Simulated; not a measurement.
# C₄H₅ radical: one molecule under many settings

Aim: run C₄H₅ radical under a spread of inputs, and see what each costs and gives.

Program: an electronic-structure code, Gaussian basis. Level of theory: the settings change from run to run. These are calculated values, not measurements.

## Step 1: The geometry

An earlier PBE0-D4 in a triple-zeta def2 set relaxation fixed the geometry.

SMILES `[CH2]C#CC`, 9 atoms, charge 0, spin multiplicity 2.

Atoms are counted from 1 here; the program's logs count them from 0.

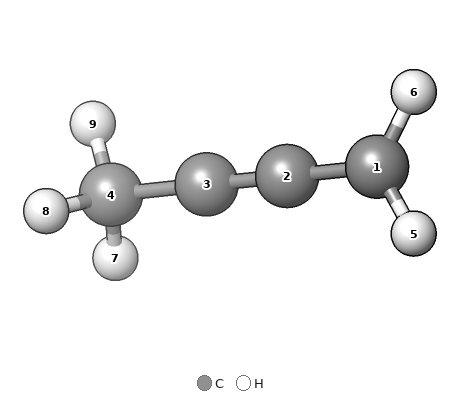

The structure; carbon grey, hydrogen white; atoms are numbered from 1 in the order of the file.

As a file:

```
C    -1.8693    0.7153   -0.9837
C    -0.7259    0.2760   -0.3831
C     0.2983   -0.1179    0.1564
C     1.5144   -0.5819    0.7862
H    -2.1880    0.3109   -1.9366
H    -2.4834    1.4778   -0.5206
H     1.5596   -1.6750    0.7986
H     2.3973   -0.2230    0.2475
H     1.5856   -0.2286    1.8181
```

## Step 2: PBE0-DH/aug-cc-pVDZ

This run has atoms shaken by 0.15 Å, the search for lower states set to full.

in.yaml

```yaml
crystal:
  periodic: [false, false, false]
  atoms:
    - {symbol: C, position_ang: [-1.737424, 0.860628, -1.131924]}
    - {symbol: C, position_ang: [-0.837355, 0.092984, -0.202391]}
    - {symbol: C, position_ang: [0.166600, -0.273326, 0.062085]}
    - {symbol: C, position_ang: [1.587103, -0.428499, 0.544272]}
    - {symbol: H, position_ang: [-2.065488, 0.506213, -2.001418]}
    - {symbol: H, position_ang: [-2.464300, 1.634559, -0.675819]}
    - {symbol: H, position_ang: [1.563507, -1.915196, 0.680943]}
    - {symbol: H, position_ang: [2.561538, -0.011620, 0.193788]}
    - {symbol: H, position_ang: [1.940259, -0.420828, 1.919063]}
basis:
  gaussian: {orbitals: aug-cc-pVDZ}
magnetization: {spin_polarized: true, initial_magnetization: 1}
hamiltonian: {xc: {name: PBE0-DH}}
scf: {lower_state_search: full}
```

Command:

```console
$ dft run in.yaml --threads 2 --pin off --events-out ev --progress --plain --max-ram 20480MiB --backend cpu
```

The program printed:

```text
Functional definition: PBE0-DH
  name "PBE0-DH"
  cite "Brémond & Adamo, J. Chem. Phys. 135, 024106 (2011) doi:10.1063/1.3604569"
  cite "Perdew, Burke & Ernzerhof, Phys. Rev. Lett. 77, 3865 (1996) doi:10.1103/PhysRevLett.77.3865"
  parameter a = 1/2
  parameter c = 1/8
  exchange = (1 - a)*pbe_x + a*exact_x
  correlation = (1 - c)*pbe_c + c*(mp2_os + mp2_ss)
1375 factors; integrals over basis functions are off by at most 9.9e-4 eV
mean field evaluation 1: about -4208.5075 eV, gradient 3.0e1 eV
mean field evaluation 2: about -4208.5096 eV, gradient 3.0e1 eV
mean field evaluation 4: about -4214.0141 eV, gradient 3.3e0 eV
mean field evaluation 8: about -4214.0954 eV, gradient 6.9e-1 eV
mean field evaluation 16: about -4214.1012 eV, gradient 1.1e-2 eV
mean field evaluation 32: about -4214.1012 eV, gradient 5.7e-6 eV
mean field evaluation 64: about -4214.1012 eV, gradient 1.3e-5 eV
mean field evaluation 96: about -4214.1012 eV, gradient 2.2e-5 eV
mean field evaluation 128: about -4214.1012 eV, gradient 3.6e-5 eV
mean field -4214.10115754 eV, -154.8653611191 hartree, gradient 5.7e-6 eV, S^2 0.773131; 3 other end points of the search recorded, 0 dependent functions left out
4 core orbitals not correlated: weight in the atoms' cores, before any rotation towards them, 1.000 or more for the frozen orbitals, at most 0.000 for the correlated occupied ones
reference -4214.10120334 eV, -154.8653628024 hartree; 11, 10 occupied and 122, 123 virtual orbitals, 1375 factors
second order -18.11344585 eV of doubles, -0.00000000 eV of singles
Total energy: -4216.36538407 eV, -154.9485699096 hartree
```

Run time: 25 s. Hardware: 2 threads, shared host.

⟨S²⟩ 0.773.

## Step 3: CAM-B3LYP/STO-3G

Options: charge +1, multiplicity 1, density fitting with cc-pVTZ-jkfit, a grid of angular degree 23.

in.yaml

```yaml
crystal:
  periodic: [false, false, false]
  atoms:
    - {symbol: C, position_ang: [-1.869327, 0.715335, -0.983727]}
    - {symbol: C, position_ang: [-0.725864, 0.276025, -0.383143]}
    - {symbol: C, position_ang: [0.298277, -0.117876, 0.156422]}
    - {symbol: C, position_ang: [1.514442, -0.581950, 0.786224]}
    - {symbol: H, position_ang: [-2.188022, 0.310944, -1.936577]}
    - {symbol: H, position_ang: [-2.483416, 1.477841, -0.520570]}
    - {symbol: H, position_ang: [1.559564, -1.674961, 0.798577]}
    - {symbol: H, position_ang: [2.397326, -0.223047, 0.247543]}
    - {symbol: H, position_ang: [1.585619, -0.228610, 1.818051]}
basis:
  gaussian: {orbitals: STO-3G, fitting: {mean_field: cc-pVTZ-jkfit}, final_grid: {core_spheres: 8, valence_spheres: 7, degree: 23}}
total_charge: 1
hamiltonian: {xc: {name: CAM-B3LYP}}
```

Launched as before.

The program printed, shortened:

```text
Functional definition: CAM-B3LYP
  name "CAM-B3LYP"
  cite "Yanai, Tew & Handy, Chem. Phys. Lett. 393, 51 (2004) doi:10.1016/j.cplett.2004.06.011"
  cite "Iikura, Tsuneda, Yanai & Hirao, J. Chem. Phys. 115, 3540 (2001) doi:10.1063/1.1383587"
  cite "Becke, Phys. Rev. A 38, 3098 (1988) doi:10.1103/PhysRevA.38.3098"
  cite "Lee, Yang & Parr, Phys. Rev. B 37, 785 (1988) doi:10.1103/PhysRevB.37.785"
  cite "Vosko, Wilk & Nusair, Can. J. Phys. 58, 1200 (1980) doi:10.1139/p80-159"
[...]
  # Exact exchange under (alpha + beta erf(omega r))/r, Becke's under what is left of 1/r.
[...]
466 factors; integrals over basis functions are off by at most 8.1e-4 eV
466 factors; integrals over basis functions are off by at most 3.2e-7 eV
[...]
mean field -4164.93788025 eV, -153.0586440030 hartree, gradient 8.1e-5 eV, S^2 0.000000; 0 other end points of the search recorded, 0 dependent functions left out
reference -4164.93795872 eV, -153.0586468864 hartree; 14, 14 occupied and 11, 11 virtual orbitals, 466 factors
Total energy: -4164.93795872 eV, -153.0586468864 hartree
```

Run time: 0.85 s. Hardware: 2 threads, shared host.

## Step 4: wB97X/def2-TZVPP

in.yaml, as its differences from that of step 3:

```diff
@@ -13,4 +13,4 @@
 basis:
-  gaussian: {orbitals: STO-3G, fitting: {mean_field: cc-pVTZ-jkfit}, final_grid: {core_spheres: 8, valence_spheres: 7, degree: 23}}
-total_charge: 1
-hamiltonian: {xc: {name: CAM-B3LYP}}
+  gaussian: {orbitals: def2-TZVPP}
+magnetization: {spin_polarized: true, initial_magnetization: 1}
+hamiltonian: {xc: {name: wB97X}}
```

The command is unchanged.

The program printed, shortened:

```text
Functional definition: wB97X
  name "wB97X"
  cite "Chai & Head-Gordon, J. Chem. Phys. 128, 084106 (2008) doi:10.1063/1.2834918"
  cite "Becke, J. Chem. Phys. 107, 8554 (1997) doi:10.1063/1.475007"
[...]
  # The coefficients of nought are those of the uniform gas.
[...]
      + exact_x_lr(omega)
[...]
      + integral(e_c_pw_opposite_spin*poly(b97_u_opposite, 1, cos1, cos2, cos3, cos4))
1015 factors; their error is unknown
261 factors; integrals over basis functions are off by at most 1.1e-5 eV
[...]
mean field -4226.88772413 eV, -155.3352587742 hartree, gradient 5.3e-5 eV, S^2 0.783424; 0 other end points of the search recorded, 0 dependent functions left out
reference -4226.88769370 eV, -155.3352576561 hartree; 15, 14 occupied and 179, 180 virtual orbitals, 1015 factors
Total energy: -4226.88769370 eV, -155.3352576561 hartree
```

Wall time 21 s (2 threads, shared host); peak memory 0.57 GiB.

⟨S²⟩ 0.783.

## Step 5: SVWN5/cc-pVDZ

Options: atoms shaken by 0.03 Å, finite nuclei, high accuracy.

in.yaml

```yaml
crystal:
  periodic: [false, false, false]
  atoms:
    - {symbol: C, position_ang: [-1.907495, 0.709324, -0.996142]}
    - {symbol: C, position_ang: [-0.748597, 0.271634, -0.375211]}
    - {symbol: C, position_ang: [0.313819, -0.138345, 0.144272]}
    - {symbol: C, position_ang: [1.531033, -0.603966, 0.769116]}
    - {symbol: H, position_ang: [-2.185282, 0.291766, -1.921560]}
    - {symbol: H, position_ang: [-2.493732, 1.499871, -0.473326]}
    - {symbol: H, position_ang: [1.568628, -1.691119, 0.784719]}
    - {symbol: H, position_ang: [2.336604, -0.205662, 0.221476]}
    - {symbol: H, position_ang: [1.605127, -0.222920, 1.793392]}
basis:
  gaussian: {orbitals: cc-pVDZ, nuclear_model: gaussian}
magnetization: {spin_polarized: true, initial_magnetization: 1}
hamiltonian: {xc: {name: SVWN5}}
accuracy: high
output: {forces: true}
```

Same command.

The program printed, shortened:

```text
Functional definition: SVWN5
  name "SVWN5"
  cite "Dirac, Proc. Camb. Phil. Soc. 26, 376 (1930) doi:10.1017/S0305004100016108"
  cite "Slater, Phys. Rev. 81, 385 (1951) doi:10.1103/PhysRev.81.385"
  cite "Vosko, Wilk & Nusair, Can. J. Phys. 58, 1200 (1980) doi:10.1139/p80-159"
[...]
1844 factors; integrals over basis functions are off by at most 2.0e-8 eV
[...]
mean field -4186.43451390 eV, -153.8486307186 hartree, gradient 8.1e-8 eV, S^2 0.755690; 0 other end points of the search recorded, 0 dependent functions left out
[...]
reference -4186.43451685 eV, -153.8486308269 hartree; 15, 14 occupied and 66, 67 virtual orbitals, 1844 factors
Total energy: -4186.43451685 eV, -153.8486308269 hartree
Atom 0 at    -1.907495     0.709324    -0.996142 Å, force     1.445608     0.668242     2.581574 eV/Å
Atom 1 at    -0.748597     0.271634    -0.375211 Å, force    -0.034209    -0.046540    -0.233368 eV/Å
Atom 2 at     0.313819    -0.138345     0.144272 Å, force    -0.828962     0.187992    -0.156583 eV/Å
Atom 3 at     1.531033    -0.603966     0.769116 Å, force    -2.129970     0.201258     0.413034 eV/Å
Atom 4 at    -2.185282     0.291766    -1.921560 Å, force    -0.713358    -0.605636    -1.670519 eV/Å
Atom 5 at    -2.493732     1.499871    -0.473326 Å, force    -0.007421    -0.286693    -0.422331 eV/Å
Atom 6 at     1.568628    -1.691119     0.784719 Å, force     0.204760    -0.788200     0.003932 eV/Å
Atom 7 at     2.336604    -0.205662     0.221476 Å, force     1.985113     0.576713    -1.073684 eV/Å
Atom 8 at     1.605127    -0.222920     1.793392 Å, force     0.078438     0.092865     0.557946 eV/Å
Dipole moment:     0.213504    -0.073693     0.103164 e Å
```

Wall time 7.5 s (2 threads, shared host).

Largest force 3.033 eV/Å, dipole 1.19 D, ⟨S²⟩ 0.756.

## Step 6: HSE06/def2-SVP

Options: coordinates scaled by 1.25, a grid of angular degree 23, D3(BJ) dispersion, relativity set to none.

in.yaml

```yaml
crystal:
  periodic: [false, false, false]
  atoms:
    - {symbol: C, position_ang: [-2.336658, 0.894169, -1.229659]}
    - {symbol: C, position_ang: [-0.907330, 0.345031, -0.478928]}
    - {symbol: C, position_ang: [0.372846, -0.147344, 0.195527]}
    - {symbol: C, position_ang: [1.893052, -0.727437, 0.982780]}
    - {symbol: H, position_ang: [-2.735028, 0.388680, -2.420721]}
    - {symbol: H, position_ang: [-3.104270, 1.847301, -0.650713]}
    - {symbol: H, position_ang: [1.949455, -2.093701, 0.998221]}
    - {symbol: H, position_ang: [2.996658, -0.278809, 0.309428]}
    - {symbol: H, position_ang: [1.982024, -0.285762, 2.272564]}
basis:
  gaussian: {orbitals: def2-SVP, final_grid: {core_spheres: 8, valence_spheres: 7, degree: 23}}
magnetization: {spin_polarized: true, initial_magnetization: 1}
hamiltonian: {xc: {name: HSE06}, dispersion: d3bj, pseudopotentials: {relativity: none}}
output: {forces: true}
```

Launched as before.

The program printed:

```text
Functional definition: HSE06
  name "HSE06"
  cite "Heyd, Scuseria & Ernzerhof, J. Chem. Phys. 118, 8207 (2003) doi:10.1063/1.1564060"
  cite "Krukau, Vydrov, Izmaylov & Scuseria, J. Chem. Phys. 125, 224106 (2006) doi:10.1063/1.2404663"
  cite "Heyd & Scuseria, J. Chem. Phys. 120, 7274 (2004) doi:10.1063/1.1668634"
  cite "Ernzerhof & Perdew, J. Chem. Phys. 109, 3313 (1998) doi:10.1063/1.476928"
  cite "Perdew, Burke & Ernzerhof, Phys. Rev. Lett. 77, 3865 (1996) doi:10.1103/PhysRevLett.77.3865"
  parent pbe
  parameter a = 0.25
  parameter omega = 0.11/bohr
  # The whole range is PBE's own exchange, as in plane waves. The composition of these papers is wPBEh.
  exchange = pbe_x - a*pbe_x_sr(omega) + a*exact_x_sr(omega)
  correlation = pbe_c
858 factors; integrals over basis functions are off by at most 8.8e-4 eV
76 factors; integrals over basis functions are off by at most 1.2e-6 eV
mean field evaluation 1: about -4206.1080 eV, gradient 1.8e1 eV
mean field evaluation 2: about -4205.1243 eV, gradient 2.3e1 eV
mean field evaluation 4: about -4208.3739 eV, gradient 2.6e0 eV
mean field evaluation 8: about -4208.5859 eV, gradient 4.2e-1 eV
mean field evaluation 16: about -4208.6197 eV, gradient 1.5e-2 eV
mean field evaluation 32: about -4208.5922 eV, gradient 6.0e-1 eV
mean field -4208.61975117 eV, -154.6639231507 hartree, gradient 4.8e-5 eV, S^2 1.042447; 2 other end points of the search recorded, 0 dependent functions left out
the calculation of the forces begins
reference -4208.61980599 eV, -154.6639251653 hartree; 15, 14 occupied and 66, 67 virtual orbitals, 858 factors
Total energy: -4208.70044034 eV, -154.6668884231 hartree
Atom 0 at    -2.336658     0.894169    -1.229659 Å, force     1.630633    -0.626760     0.861699 eV/Å
Atom 1 at    -0.907330     0.345031    -0.478928 Å, force     4.143327    -1.591561     2.176410 eV/Å
Atom 2 at     0.372846    -0.147344     0.195527 Å, force    -5.670546     2.185841    -3.002357 eV/Å
Atom 3 at     1.893052    -0.727437     0.982780 Å, force     0.315486    -0.113341     0.080277 eV/Å
Atom 4 at    -2.735028     0.388680    -2.420721 Å, force     1.604151     1.616322     4.172044 eV/Å
Atom 5 at    -3.104270     1.847301    -0.650713 Å, force     2.855209    -3.329388    -1.830484 eV/Å
Atom 6 at     1.949455    -2.093701     0.998221 Å, force    -0.447813     4.591995    -0.167491 eV/Å
Atom 7 at     2.996658    -0.278809     0.309428 Å, force    -3.879110    -1.370135     2.089413 eV/Å
Atom 8 at     1.982024    -0.285762     2.272564 Å, force    -0.551336    -1.362974    -4.379511 eV/Å
Dipole moment:     0.167892    -0.063560     0.085103 e Å
```

It took 3.9 s on 2 threads, shared host.

Largest force 6.778 eV/Å, dipole 0.95 D, ⟨S²⟩ 1.042. The spin excess of 0.29 shows a contaminated determinant.

(Continued in part 2 of 2.)
